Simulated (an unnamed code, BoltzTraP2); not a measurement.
**Strain and the band edges of LiLuO2**

Wanted: volume and shear deformation potentials of LiLuO2, with elastic constants from the same runs. The cell was relaxed beforehand at this level; its volume lies 2.7 % under that of the starting entry.

Method: DFT PBEsol, scalar-relativistic, plane waves, PAW, in the unnamed code.

### Step 1. The structure

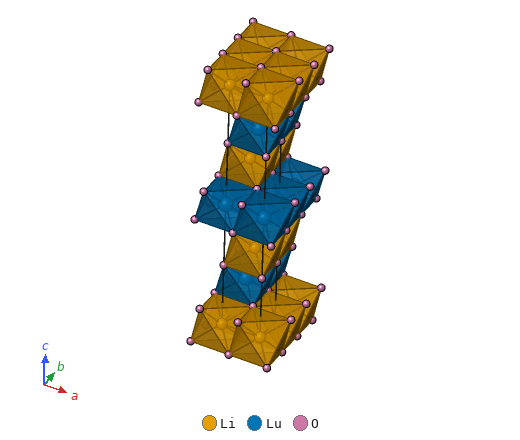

The cell as given, slightly off an axis (lithium orange, lutetium blue, oxygen pink). 1×2×1 cells are drawn. This picture shows the conventional cell, with its axes. Some periodic images of atoms are drawn too.

### Step 2. Tight relaxation

The runs that follow take small differences, which need a base closer to rest than an ordinary relaxation gives.

input.yaml

```yaml
crystal:
  lattice:
    - [1.6251023063, 0.938253254, 4.9662882625]
    - [-1.6251023063, 0.938253254, 4.9662882625]
    - [0.0, -1.876506508, 4.9662882625]
  atoms:
    - { symbol: Li, position: [1.0, 0.0, 0.0] }
    - { symbol: Lu, position: [0.5, 0.5, 0.5] }
    - { symbol: O, position: [0.2453655489, 0.2453655489, 0.2453655489] }
    - { symbol: O, position: [0.7546344511, 0.7546344511, 0.7546344511] }
kpoints:
  mp_grid: { grid: [9, 9, 9] }
hamiltonian:
  xc: pbesol
scf:
  occupations: { method: fixed }
output:
  forces: true
  stress: true
  eigenvalues: true
relax:
  adjacent_minimum: "off"
  f_tol: 0.001
  max_steps: 60
  cell: { stress_tol: 0.01 }
```

Launch:

```console
$ dft run input.yaml --threads 2 --pin off --max-ram 5120MiB --backend cpu --events-out ev --progress --plain --runs-dir out
```

Numbers of over 12 decimals in the logs are rounded to 6 here.

Output:

```text
[...]
cell:  # Å, volume = 45.4314 Å³
    - [1.625124, 0.938266, 4.965833]
    - [-1.625124, 0.938266, 4.965833]
    - [0, -1.876532, 4.965833]
  atoms:
    - { symbol: Li, position: [1.0, 5.551115123125783e-17, 0.0] }
    - { symbol: Lu, position: [0.5, 0.5, 0.5] }
    - { symbol: O, position: [0.245366, 0.245366, 0.245366] }
    - { symbol: O, position: [0.754634, 0.754634, 0.754634] }
[key lines of the parts left out:]
SCF converged after 7 iterations
Free energy (F): -15942.753524 eV
Fermi energy:    10.035345 eV
P = ⅓ Tr σ = -0.0012 GPa (-0.012 kbar)
```

Elapsed: 9.7 s, on 2 threads of Arm Neoverse V2, shared host; peak memory 0.39 GiB; 19 s of CPU time.

Little changed from the start: no atom moved by 0.005 Å and no cell edge by 0.1 %.

This step gave:

```yaml
free_energy: -15942.7535 eV
pressure: -0.001230 GPa
energy_per_atom: -3985.6884 eV
volume_per_atom: 11.36 Å³
vbm_k: 0, 0, 0
cbm_k: 0.1111, -0.4444, -0.4444
gap_on_the_ground_state_mesh: 4.130 eV
direct_gap_on_the_ground_state_mesh: 4.444 eV
```

### Step 3. Curvature at the band edges

Central differences along 13 directions give the curvature at each extremum. Two step lengths are used, which the caption names.

input.yaml

```yaml
crystal:
  lattice:
    - [1.6251243478, 0.9382659797, 4.9658332731]
    - [-1.6251243478, 0.9382659797, 4.9658332731]
    - [0.0, -1.8765319593, 4.9658332731]
  atoms:
    - { symbol: Li, position: [1.0, 0.0, 0.0] }
    - { symbol: Lu, position: [0.5, 0.5, 0.5] }
    - { symbol: O, position: [0.2453659093, 0.2453659093, 0.2453659093] }
    - { symbol: O, position: [0.7546340907, 0.7546340907, 0.7546340907] }
kpoints:
  mp_grid: { grid: [9, 9, 9] }
hamiltonian:
  xc: pbesol
scf:
  occupations: { method: gaussian, width: 0.01 }
  n_extra_bands: 10
output:
  eigenvalues: true
  eigenstates:
    kpoints:
      - [0.0, -0.5, -0.5]
      - [0.002069173, -0.502069173, -0.5]
      - [0.001194637, -0.498805363, -0.502389275]
      - [0.006322695, -0.493677305, -0.493677305]
      - [0.002307862, -0.50061839, -0.501689472]
      - [0.00061839, -0.502307862, -0.498310528]
      - [0.005933947, -0.496992305, -0.495529179]
      - [-0.003007695, -0.505933947, -0.504470821]
      [... 204 more points cut here ...]
checkpoint:
  read: start.run
  write: ck
  compress: false
  write_wavefunctions: false
  write_every: 100000
```

Output:

```text
Warning: checkpoint.read: basis.xc_grid differs: saved 2, current 1 (points along each axis for each point of the dense box; where the key is left out runs that use forces, runs that use the stress, dielectric runs by a finite field, finite-displacement phonons, runs of phonons.displacement_patterns under a GGA or a meta-GGA, phonons by method: dfpt, dielectric runs by the response, runs on support functions, runs on [...]
[...]
--- Band table (eV; the first three rows and the last of 85) ---
  k-point 0: bands = [... 16 lower, 8.3434, 9.9435, 9.9435, 10.0353, 14.4789, 16.3893, 16.3893, 17.2009, ... 6 higher]
  k-point 1: bands = [... 16 lower, 8.3706, 9.5391, 9.8159, 10.0055, 15.0116, 15.9174, 16.6765, 17.1790, ... 6 higher]
  k-point 2: bands = [... 16 lower, 8.4185, 8.8467, 9.5845, 9.7910, 15.2662, 16.2468, 17.2284, 17.4264, ... 6 higher]
  k-point 84: bands = [... 16 lower, 8.3767, 9.2990, 9.5102, 9.7240, 15.6118, 16.0890, 16.7342, 16.9833, ... 6 higher]
[key lines of the parts left out:]
SCF converged after 2 iterations
Free energy (F): -15942.753535 eV
Fermi energy:    12.100124 eV
```

The job ended after 7.3 s (2 threads; peak memory 0.39 GiB; 14 s of CPU time).

Numbers from this step:

- gap: 4.070 eV
- least direct gap at the extrema: 4.444 eV

Principal masses from central differences at 0.008 and 0.03 1/Å; none where several bands meet, where no mass tensor could be fitted or where the gap at the point is too small for a parabola. Band extrema:

```
      band  point  k1    k2    k3  valleys in the zone  degeneracy  E - E_VBM (eV)  direct gap there (eV)  m1 (m_e)  m2 (m_e)  m3 (m_e)  DOS mass of one valley (m_e)  conductivity mass (m_e)  non-parabolicity (1/eV)
conduction      F   0  -0.5  -0.5                    3           1            4.07                  4.626     0.469     0.759      1.55                          0.82                    0.732                        -
conduction      Γ   0     0     0                    1           1           4.444                  4.444     0.391     0.391     0.626                         0.457                    0.447                        -
   valence      Γ   0     0     0                    1           1               0                  4.444         -         -         -                             -                        -                        -
   valence      L   0     0  -0.5                    3           1         -0.4977                   5.12     0.534      2.21      8.91                          2.19                     1.23                        -
```

The refined gap is 4.070 eV, 59 meV under the value on the ground-state mesh, which misses an extremum. Spin–orbit coupling is left out, and with these heavy atoms it can move the edges and change the masses.

### Step 4. Strained cell: uniform, +0.5 %

Uniform scaling of the cell gives the volume potentials and the stiffness against it.

The cell differs from the one that the last finished run ended in (a 5.309 → 5.335 Å, b 5.309 → 5.335 Å, c 5.309 → 5.335 Å).

input.yaml

```yaml
crystal:
  lattice:
    - [1.6332499695, 0.9429573096, 4.9906624394]
    - [-1.6332499695, 0.9429573096, 4.9906624394]
    - [0.0, -1.8859146191, 4.9906624394]
  atoms:
    - { symbol: Li, position: [1.0, 0.0, 0.0] }
    - { symbol: Lu, position: [0.5, 0.5, 0.5] }
    - { symbol: O, position: [0.2453659093, 0.2453659093, 0.2453659093] }
    - { symbol: O, position: [0.7546340907, 0.7546340907, 0.7546340907] }
kpoints:
  mp_grid: { grid: [6, 6, 6] }
hamiltonian:
  xc: pbesol
scf:
  occupations: { method: gaussian, width: 0.01 }
  n_extra_bands: 7
output:
  forces: true
  stress: true
  eigenvalues: true
  eigenstates:
    kpoints:
      - [0.0, 0.5, 0.5]
      - [0.5, 0.0, 0.5]
      - [0.5, 0.5, 0.0]
      - [0.0, 0.0, 0.0]
      - [0.0, 0.0, 0.0]
  write_potential: true
  volumetric_format: npy
relax:
  adjacent_minimum: "off"
  f_tol: 0.002
  max_steps: 30
```

Output:

```text
[...]
--- Relaxed structure (4 steps of the walk, 4 accepted, 0 SCFs on fresh bases) ---
  F+E_penalty+E_count = -15942.74986950 eV   max|allowed force component| = 1.914e-4 eV/Å
  atoms:
    - { symbol: Li, position: [1.0, 1.6653345369377348e-16, 5.551115123125783e-17] }
    - { symbol: Lu, position: [0.500000, 0.500000, 0.500000] }
    - { symbol: O, position: [0.244737, 0.244737, 0.244737] }
    - { symbol: O, position: [0.755263, 0.755263, 0.755263] }
[key lines of the parts left out:]
SCF converged after 3 iterations
Free energy (F): -15942.749869 eV
Fermi energy:    11.871623 eV
P = ⅓ Tr σ = -1.5152 GPa (-15.152 kbar)
```

It took 5.3 s on 2 threads; peak memory 0.35 GiB; 10 s of CPU time.

The steps of the relaxation:

```csv
step,energy less that of the first step (eV),largest force component (eV/Å)
1,0.0000,0.1401
2,-0.0012,0.0444
3,-0.0013,0.0002
4,-0.0013,0.0002
```

Forces are held to the 12 operations that the run works with; a distortion that breaks them can't arise in this run.

The relaxed structure:

```xyz
4
Lattice="1.6332 0.9430 4.9907 -1.6332 0.9430 4.9907 0.0000 -1.8859 4.9907" Properties=species:S:1:pos:R:3 pbc="T T T"
Li    1.6332    0.9430    4.9907
Lu    0.0000    0.0000    7.4860
O     0.0000    0.0000    3.6642
O     0.0000    0.0000   11.3078
```

From the run's Fermi level; bands 1 to 20 are filled. Levels at the listed points:

| k1 | k2 | k3 | band 18 (eV) | band 19 (eV) | band 20 (eV) | band 21 (eV) | band 22 (eV) | band 23 (eV) |
| --- | --- | --- | --- | --- | --- | --- | --- | --- |
| 0 | 0.5 | 0.5 | -3.595 | -2.809 | -2.61 | 2.067 | 5.58 | 5.68 |
| 0.5 | 0 | 0.5 | -3.595 | -2.809 | -2.61 | 2.067 | 5.58 | 5.68 |
| 0.5 | 0.5 | 0 | -3.595 | -2.809 | -2.61 | 2.067 | 5.58 | 5.68 |
| 0 | 0 | 0 | -2.151 | -2.151 | -2.067 | 2.287 | 4.292 | 4.292 |
| 0 | 0 | 0 | -2.151 | -2.151 | -2.067 | 2.287 | 4.292 | 4.292 |

The pressure is -1.52 GPa.

### Step 5. Strained cell: uniform, -0.5 %

The opposite sign, so that central differences cancel the even orders.

The cell differs from the one that the last finished run ended in (a 5.335 → 5.282 Å, b 5.335 → 5.282 Å, c 5.335 → 5.282 Å).

input.yaml, as its differences from that of step 4:

```diff
@@ -2,5 +2,5 @@
   lattice:
-    - [1.6332499695, 0.9429573096, 4.9906624394]
-    - [-1.6332499695, 0.9429573096, 4.9906624394]
-    - [0.0, -1.8859146191, 4.9906624394]
+    - [1.6169987261, 0.9335746498, 4.9410041067]
+    - [-1.6169987261, 0.9335746498, 4.9410041067]
+    - [0.0, -1.8671492996, 4.9410041067]
   atoms:
```

Output:

```text
[...]
Crystal: 4 atoms, lattice volume = 44.753 Å³
Basis set: ecut = 420 eV, 881 PW (Γ), FFT grids on a1−a2, a2, −a2+a3, exchange–correlation on 48×72×48 points (8 copies of the dense FFT grid, shifted against one another)
Bands: 27, of which v1, the nominal top of the filled ones, is band 20 counted from 1 (19 counted from 0)
Symmetry: 12 space group operations
[...]
--- Relaxed structure (4 steps of the walk, 4 accepted, 0 SCFs on fresh bases) ---
  F+E_penalty+E_count = -15942.74965258 eV   max|allowed force component| = 2.482e-4 eV/Å
  atoms:
    - { symbol: Li, position: [1.0, 5.551115123125783e-17, 0.0] }
    - { symbol: Lu, position: [0.5, 0.5, 0.5] }
    - { symbol: O, position: [0.245998, 0.245998, 0.245998] }
    - { symbol: O, position: [0.754002, 0.754002, 0.754002] }
[key lines of the parts left out:]
SCF converged after 3 iterations
Free energy (F): -15942.749653 eV
Fermi energy:    12.273364 eV
P = ⅓ Tr σ = 1.6210 GPa (16.210 kbar)
```

The job ended after 5.7 s (2 threads; peak memory 0.35 GiB).

Step by step:

| step | energy less that of the first step (eV) | largest force component (eV/Å) |
| --- | --- | --- |
| 1 | 0.0000 | 0.1478 |
| 2 | -0.0013 | 0.0379 |
| 3 | -0.0014 | 0.0002 |
| 4 | -0.0014 | 0.0002 |

The run keeps the 12 symmetry operations that it works with, so distortions that break them were not tested.

The relaxed structure:

```cif
data_structure
_symmetry_space_group_name_H-M 'P 1'
_symmetry_Int_Tables_number 1
_cell_length_a 5.2820
_cell_length_b 5.2820
_cell_length_c 5.2820
_cell_angle_alpha 35.653
_cell_angle_beta 35.653
_cell_angle_gamma 35.653
_cell_volume 44.75
loop_
_atom_site_label
_atom_site_type_symbol
_atom_site_fract_x
_atom_site_fract_y
_atom_site_fract_z
_atom_site_occupancy
Li1 Li 0.00000 0.00000 0.00000 1
Lu2 Lu 0.50000 0.50000 0.50000 1
O3 O 0.24600 0.24600 0.24600 1
O4 O 0.75400 0.75400 0.75400 1
```

From the run's Fermi level; bands 1 to 20 are filled. Levels at the listed points:

```
 k1   k2   k3  band 18 (eV)  band 19 (eV)  band 20 (eV)  band 21 (eV)  band 22 (eV)  band 23 (eV)
  0  0.5  0.5        -3.636        -2.766        -2.569         2.002         5.822         5.924
0.5    0  0.5        -3.636        -2.766        -2.569         2.002         5.822         5.924
0.5  0.5    0        -3.636        -2.766        -2.569         2.002         5.822         5.924
  0    0    0        -2.102        -2.102        -2.002         2.532         4.345         4.345
  0    0    0        -2.102        -2.102        -2.002         2.532         4.345         4.345
```

The pressure is 1.62 GPa.

From the first step to the last the energy fell by 0.001 eV, and the largest move was 0.009 Å (O4 and 1 other atom alike).

### Step 6. Strained cell: along x, +0.5 %

A stretch along x gives the potentials and stresses for that axis.

input.yaml, as its differences from that of step 5:

```diff
@@ -2,5 +2,5 @@
   lattice:
-    - [1.6169987261, 0.9335746498, 4.9410041067]
-    - [-1.6169987261, 0.9335746498, 4.9410041067]
-    - [0.0, -1.8671492996, 4.9410041067]
+    - [1.6332499695, 0.9382659797, 4.9658332731]
+    - [-1.6332499695, 0.9382659797, 4.9658332731]
+    - [0.0, -1.8765319593, 4.9658332731]
   atoms:
```

Output:

```text
[...]
Crystal: 4 atoms, lattice volume = 45.659 Å³
Basis set: ecut = 420 eV, 903 PW (Γ), FFT grids on a1−a2, a2, −a2+a3, exchange–correlation on 48×72×48 points (8 copies of the dense FFT grid, shifted against one another)
Bands: 27, of which v1, the nominal top of the filled ones, is band 20 counted from 1 (19 counted from 0)
Symmetry: 4 space group operations
[...]
--- Relaxed structure (4 steps of the walk, 4 accepted, 0 SCFs on fresh bases) ---
  F+E_penalty+E_count = -15942.75220133 eV   max|allowed force component| = 4.043e-5 eV/Å
  atoms:
    - { symbol: Li, position: [1.000000, 0.0, 5.551115123125783e-17] }
    - { symbol: Lu, position: [0.5, 0.5, 0.500000] }
    - { symbol: O, position: [0.244663, 0.244663, 0.246217] }
    - { symbol: O, position: [0.755337, 0.755337, 0.753783] }
[key lines of the parts left out:]
SCF converged after 4 iterations
Free energy (F): -15942.752201 eV
Fermi energy:    12.008401 eV
P = ⅓ Tr σ = -0.6058 GPa (-6.058 kbar)
```

Elapsed: 11 s, on 2 threads; peak memory 0.38 GiB.

No atom moved by 0.005 Å in the relaxation.

From the run's Fermi level; bands 1 to 20 are filled. Levels at the listed points:

```
 k1   k2   k3  band 18 (eV)  band 19 (eV)  band 20 (eV)  band 21 (eV)  band 22 (eV)  band 23 (eV)
  0  0.5  0.5        -3.595        -2.798        -2.599         2.045         5.661         5.731
0.5    0  0.5        -3.595        -2.798        -2.599         2.045         5.661         5.731
0.5  0.5    0        -3.611        -2.815        -2.594         2.055         5.648         5.753
  0    0    0        -2.146        -2.136        -2.045          2.36         4.266         4.338
  0    0    0        -2.146        -2.136        -2.045          2.36         4.266         4.338
```

### Step 7. Strained cell: along x, -0.5 %

The opposite sign, so that central differences cancel the even orders.

input.yaml, as its differences from that of step 6:

```diff
@@ -2,4 +2,4 @@
   lattice:
-    - [1.6332499695, 0.9382659797, 4.9658332731]
-    - [-1.6332499695, 0.9382659797, 4.9658332731]
+    - [1.6169987261, 0.9382659797, 4.9658332731]
+    - [-1.6169987261, 0.9382659797, 4.9658332731]
     - [0.0, -1.8765319593, 4.9658332731]
```

Output:

```text
[...]
Crystal: 4 atoms, lattice volume = 45.204 Å³
Basis set: ecut = 420 eV, 883 PW (Γ), FFT grids on a1−a2, a2, −a2+a3, exchange–correlation on 48×72×48 points (8 copies of the dense FFT grid, shifted against one another)
Bands: 27, of which v1, the nominal top of the filled ones, is band 20 counted from 1 (19 counted from 0)
Symmetry: 4 space group operations
[...]
--- Relaxed structure (4 steps of the walk, 4 accepted, 0 SCFs on fresh bases) ---
  F+E_penalty+E_count = -15942.75201101 eV   max|allowed force component| = 4.604e-5 eV/Å
  atoms:
    - { symbol: Li, position: [1.0, -5.551115123125783e-17, 5.551115123125783e-17] }
    - { symbol: Lu, position: [0.5, 0.5, 0.500000] }
    - { symbol: O, position: [0.246081, 0.246081, 0.244497] }
    - { symbol: O, position: [0.753919, 0.753919, 0.755503] }
[key lines of the parts left out:]
SCF converged after 4 iterations
Free energy (F): -15942.752011 eV
Fermi energy:    12.127814 eV
P = ⅓ Tr σ = 0.6268 GPa (6.268 kbar)
```

Elapsed: 11 s, on 2 threads; peak memory 0.38 GiB; 20 s of CPU time.

Hardly anything moved in the relaxation; the energy changed by under 0.2 meV an atom.

From the run's Fermi level; bands 1 to 20 are filled. Levels at the listed points:

| k1 | k2 | k3 | band 18 (eV) | band 19 (eV) | band 20 (eV) | band 21 (eV) | band 22 (eV) | band 23 (eV) |
| --- | --- | --- | --- | --- | --- | --- | --- | --- |
| 0 | 0.5 | 0.5 | -3.63 | -2.772 | -2.576 | 2.03 | 5.745 | 5.875 |
| 0.5 | 0 | 0.5 | -3.63 | -2.772 | -2.576 | 2.03 | 5.745 | 5.875 |
| 0.5 | 0.5 | 0 | -3.615 | -2.755 | -2.581 | 2.018 | 5.758 | 5.856 |
| 0 | 0 | 0 | -2.112 | -2.102 | -2.018 | 2.462 | 4.303 | 4.378 |
| 0 | 0 | 0 | -2.112 | -2.102 | -2.018 | 2.462 | 4.303 | 4.378 |

### Step 8. Strained cell: along z, +0.5 %

A stretch along z gives the potentials and stresses for that axis.

input.yaml, as its differences from that of step 7:

```diff
@@ -2,5 +2,5 @@
   lattice:
-    - [1.6169987261, 0.9382659797, 4.9658332731]
-    - [-1.6169987261, 0.9382659797, 4.9658332731]
-    - [0.0, -1.8765319593, 4.9658332731]
+    - [1.6251243478, 0.9382659797, 4.9906624394]
+    - [-1.6251243478, 0.9382659797, 4.9906624394]
+    - [0.0, -1.8765319593, 4.9906624394]
   atoms:
```

Output:

```text
[...]
Crystal: 4 atoms, lattice volume = 45.659 Å³
Basis set: ecut = 420 eV, 899 PW (Γ), FFT grids on a1−a2, a2, −a2+a3, exchange–correlation on 48×72×48 points (8 copies of the dense FFT grid, shifted against one another)
Bands: 27, of which v1, the nominal top of the filled ones, is band 20 counted from 1 (19 counted from 0)
Symmetry: 12 space group operations
[...]
--- Relaxed structure (4 steps of the walk, 4 accepted, 0 SCFs on fresh bases) ---
  F+E_penalty+E_count = -15942.75264732 eV   max|allowed force component| = 9.049e-5 eV/Å
  atoms:
    - { symbol: Li, position: [1.0, 1.1102230246251565e-16, 0.0] }
    - { symbol: Lu, position: [0.5, 0.5, 0.5] }
    - { symbol: O, position: [0.245108, 0.245108, 0.245108] }
    - { symbol: O, position: [0.754892, 0.754892, 0.754892] }
[key lines of the parts left out:]
SCF converged after 3 iterations
Free energy (F): -15942.752647 eV
Fermi energy:    11.991669 eV
P = ⅓ Tr σ = -0.3239 GPa (-3.239 kbar)
```

Elapsed: 5.2 s, on 2 threads; peak memory 0.35 GiB; 9.7 s of CPU time.

From the run's Fermi level; bands 1 to 20 are filled. Levels at the listed points:

| k1 | k2 | k3 | band 18 (eV) | band 19 (eV) | band 20 (eV) | band 21 (eV) | band 22 (eV) | band 23 (eV) |
| --- | --- | --- | --- | --- | --- | --- | --- | --- |
| 0 | 0.5 | 0.5 | -3.622 | -2.774 | -2.593 | 2.043 | 5.669 | 5.808 |
| 0.5 | 0 | 0.5 | -3.622 | -2.774 | -2.593 | 2.043 | 5.669 | 5.808 |
| 0.5 | 0.5 | 0 | -3.622 | -2.774 | -2.593 | 2.043 | 5.669 | 5.808 |
| 0 | 0 | 0 | -2.119 | -2.119 | -2.043 | 2.386 | 4.329 | 4.329 |
| 0 | 0 | 0 | -2.119 | -2.119 | -2.043 | 2.386 | 4.329 | 4.329 |

(Part 1 of 2 ends here.)

[Launcher and loader lines and one remark on files are left out of these logs.]

[Logs are printed without paths, hosts, clocks, repeated set-up lines and the standing remarks that a program may print on its own settings, such as how far it seeks lower states.]

[Hosts, paths, dates, database ids (printed as entryN), source tags and the programs' standing remarks are cut or masked in the printed files.]
